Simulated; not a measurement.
IrRu: single-point calculation

System: IrRu (2 atoms in the cell).
Method: DFT PBE, scalar-relativistic, plane waves, PAW, no spin polarisation.

The structure derives from a Materials Project entry. Figures and captions count atoms from 1; the log counts them from 0 in places.

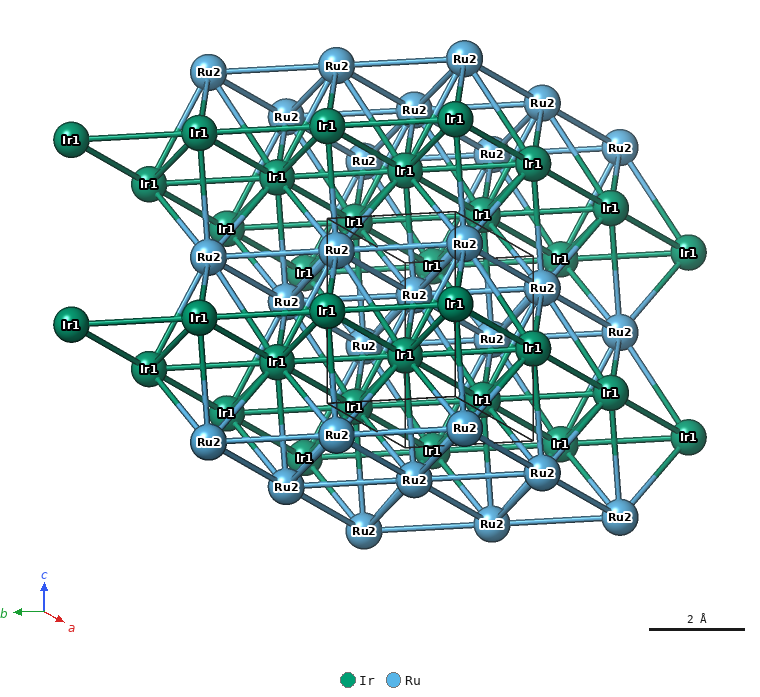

**Figure 1.** The input geometry (ball-and-stick view of the cell of the calculation, repeated 3 × 3 × 2, seen at an oblique angle; atoms are numbered from 1 in the order of the input).

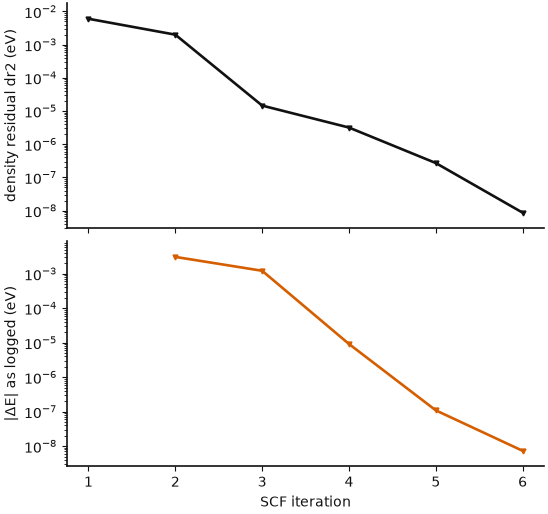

**Figure 2.** Convergence of the self-consistent field: density residual dr2 and size of the energy change against the SCF iteration. The residual falls at every step.

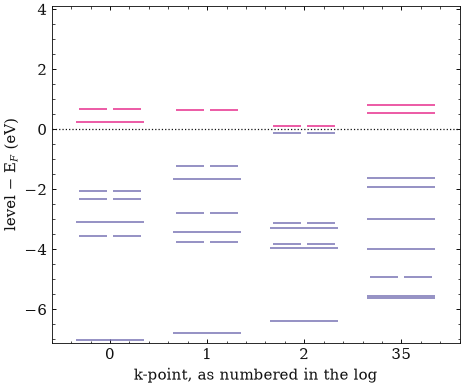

**Figure 3.** Kohn–Sham levels near the Fermi level (dotted) at the few k-points that the log prints; levels within 0.02 eV of each other stand side by side. The system is metallic on the full mesh.

The input that produced these results follows, with the program's output.

Input:
```yaml
crystal:
  lattice:
    - [2.7249095873, 0.0, 0.0]
    - [-1.3624547937, 2.3598409256, 0.0]
    - [0.0, 0.0, 4.3306952659]
  atoms:
    - { symbol: Ir, position: [0.0, 0.0, 0.5] }
    - { symbol: Ru, position: [0.6666666667, 0.3333333333, 0.0] }
basis:
  ecutwfc: 420
kpoints:
  mp_grid: { grid: [9, 9, 4] }
hamiltonian:
  xc: pbe
scf:
  occupations: { method: gaussian, width: 0.1 }
output:
  forces: true
  stress: true
  eigenvalues: true
```

Launched with:
```bash
dft run input.yaml --threads 2 --pin off --max-ram 5632MiB --backend cpu --events-out ev --progress --plain --runs-dir out
```

Output:
```
Engine: dft, aarch64-unknown-linux-gnu
Pseudopotentials: kind: paw
Pseudopotential: Ir, paw, valence charge 17, recommended cutoff 420 eV (normal), Ir.paw
Pseudopotential: Ru, paw, valence charge 16, recommended cutoff 420 eV (normal), Ru.paw
Functional definition: PBE
  parameter kappa = 0.804
  parameter beta = 0.06672455060314922
  exchange = pbe_x(kappa = kappa, mu = beta*pi^2/3)
  correlation = pbe_c(beta = beta)
Crystal: 2 atoms, lattice volume = 27.848 Å³
Basis set: ecut = 420 eV, 549 PW (Γ), exchange–correlation on 40×40×60 points (8 copies of the dense FFT grid, shifted against one another)
Bands: 21, of which v1, the nominal top of the filled ones, is band 17 counted from 1 (16 counted from 0)
Symmetry: 12 space group operations
Space group: P-6m2 (ITA 187), of the structure as read, at distance tolerance 3.0e-5 Å
k-points: 36 of 324 (time reversal used)
Non-local potential: Ir, projectors of the file, l = 0: 3, l = 1: 2, l = 2: 2, l = 3: 1
Non-local potential: Ru, projectors of the file, l = 0: 3, l = 1: 2, l = 2: 2, l = 3: 1
PAW form: soft (Blöchl's): semilocal exchange-correlation on the pseudo side does not see the compensation charge
PAW one-centre angular grid: Ir, 590 points (default); XC on 64 Gauss nodes
PAW one-centre angular grid: Ru, 590 points (default); XC on 64 Gauss nodes
Initial density: superposition of atomic densities (neutral atoms: chi_scale 0, normalization atom), corrected by the library's trained network
Initial wavefunctions: pseudopotential atomic-orbital guess
Functional: x = pbe(κ = 0.804, μ = 0.2195149727645171), c = pbe(β = 0.06672455060314922)
SCF iter   1: F=—  HF=-17814.000480 eV  |F-HF|=—  |Δ(HF+E_count)|=         —  Δρ=7.83e-3  dr2=6.02e-3  ethr=1.77e-3  ⟨swp⟩=4.4  Hψ=2914  notcnv=0
preconditioner: auto → none  [metal: Δε(μ)=0.025 eV  Ē_g=7.824 eV  σ=0.100 eV  W_gap=0.14  n_scr=8 (ndim 8)  ℏωp=29.0 eV  f_vac=0.000  D(μ)=3.98/eV (n_scr^D=54)  sad-step TF]
SCF iter   2: F=—  HF=-17814.003564 eV  |F-HF|=—  |Δ(HF+E_count)|=   3.08e-3  Δρ=4.54e-3  dr2=2.00e-3  ethr=1.83e-5  ⟨swp⟩=2.2  Hψ=1567  notcnv=0
SCF iter   3: F=—  HF=-17814.004786 eV  |F-HF|=—  |Δ(HF+E_count)|=   1.22e-3  Δρ=3.09e-4  dr2=1.46e-5  ethr=6.05e-6  ⟨swp⟩=2.0  Hψ=1044  notcnv=0
SCF iter   4: F=—  HF=-17814.004795 eV  |F-HF|=—  |Δ(HF+E_count)|=   9.18e-6  Δρ=1.52e-4  dr2=3.18e-6  ethr=4.42e-8  ⟨swp⟩=2.0  Hψ=1307  notcnv=0
SCF iter   5: F=—  HF=-17814.004795 eV  |F-HF|=—  |Δ(HF+E_count)|=   1.09e-7  Δρ=3.64e-5  dr2=2.71e-7  ethr=9.65e-9  ⟨swp⟩=2.6  Hψ=1349  notcnv=0
SCF iter   6: F=-17814.004795 eV  HF=-17814.004795 eV  |F-HF|=6.00e-9  |Δ(HF+E_count)|=   7.31e-9  Δρ=6.86e-6  dr2=8.66e-9  ethr=3.03e-10  ⟨swp⟩=5.2  Hψ=2674  notcnv=0
SCF 1 converged in 6 iterations: F = -17814.004795 eV  dr2 = 8.66e-9
  greatest PAW one-centre occupation: 1.000 electrons in one spin orbital (limit 2), on the Ir atom at site 0 (counted from 0), in its partial waves of l = 0
SCF converged after 6 iterations
Free energy (F): -17814.004795 eV
Harris-Foulkes:  -17814.004795 eV  (|F-HF|=6.00e-9)
Internal energy: -17813.984657 eV  (E = F + TS)
E sigma→0 (E₀):  -17813.994726 eV
Entropy (-TS):   -0.020138 eV (-10.069 meV/atom)
Fermi energy:    24.676758 eV
--- Per-component energies (eV) ---
  E_band       = -140.239727
  E_kinetic    = 1136.964545
  E_local      = -2332.629522  (includes V_loc(G=0)·N_el)
  E_nonlocal   = 415.717894
  E_hartree    = 816.357375
  E_xc         = -458.737470
  E_vxc        = -539.641673  (∫ρ·V_xc dr)
  E_paw        = -12684.061806  (= ΣΔE_a)
  E_vpaw       = -453.367339  (= ΣTr[D̂ρ^β])
  E_aug_tail   = -0.000116  (compensation charges beyond the density's cutoff)
  E_ewald      = -4707.595557
  E_smearing   = -0.020138  (= −TS)
  E_closure    = 0.000000  (closes the sum)
  Σ components = -17814.004795   (vs F -17814.004795, Δ=0.00e0)
--- Forces (eV/Å), atoms counted from 1 ---
  atom   1  Ir     0.00000000    -0.00000000     0.00000000
  atom   2  Ru     0.00000000     0.00000000     0.00000000
  max |Σ_I F_I| component: 1.85e-17 eV/Å
--- Stress (GPa, compression-positive) ---
        5.432885       0.000000       0.000000
       -0.000000       5.432885       0.000000
        0.000000       0.000000       6.292928
  P = ⅓ Tr σ = 5.7196 GPa (57.196 kbar)
--- Band table (eV; the first three rows and the last of 36) ---
  k-point 0: bands = ["-68.2156", "-48.5595", "-25.1476", "-24.7910", "-24.7910", "-18.5885", "-18.1383", "-18.1383", "14.6796", "17.6463", "21.1250", "21.1250", "21.5732", "22.3439", "22.3439", "22.6273", "22.6273", "24.9016", "25.3540", "25.3540", "33.4561"]
  k-point 1: bands = ["-68.2155", "-48.5599", "-25.1333", "-24.7908", "-24.7908", "-18.6145", "-18.1388", "-18.1388", "15.2451", "17.8937", "20.9316", "20.9316", "21.2439", "21.8912", "21.8912", "23.0061", "23.4628", "23.4628", "25.3151", "25.3151", "36.2243"]
  k-point 2: bands = ["-68.2155", "-48.5604", "-25.1190", "-24.7905", "-24.7905", "-18.6406", "-18.1394", "-18.1394", "15.9951", "18.2726", "20.7065", "20.8448", "20.8448", "21.3916", "21.5558", "21.5558", "24.5449", "24.5449", "24.7946", "24.7946", "38.2195"]
  k-point 35: bands = ["-68.1686", "-48.4505", "-25.2077", "-25.1951", "-25.0414", "-18.6217", "-18.6099", "-18.5046", "19.0544", "19.1069", "19.7557", "19.7605", "20.6815", "21.6856", "22.7616", "23.0355", "25.2177", "25.4805", "32.2902", "32.3700", "32.6141"]
```

Summary:

```tsv
quantity	value
outcome	converged
space group (tolerance 0.01 Å)	P-6m2 (187)
electrons treated	33
free energy	−17814.0048 eV
Fermi energy	24.677 eV
gap on the k-point mesh	none (metallic)
pressure	5.72 GPa
largest force (length of the vector)	under 0.001 eV/Å
hardware	2 threads of Arm Neoverse V2, 24 GiB of memory available, shared host
wall time	0.82 s (CPU time 1.5 s)
peak memory	0.3 GiB
```

Notes:

Spin–orbit coupling is left out, which matters for Ir. The cell is under a pressure of 5.7 GPa at this level, so it is not at its equilibrium volume.
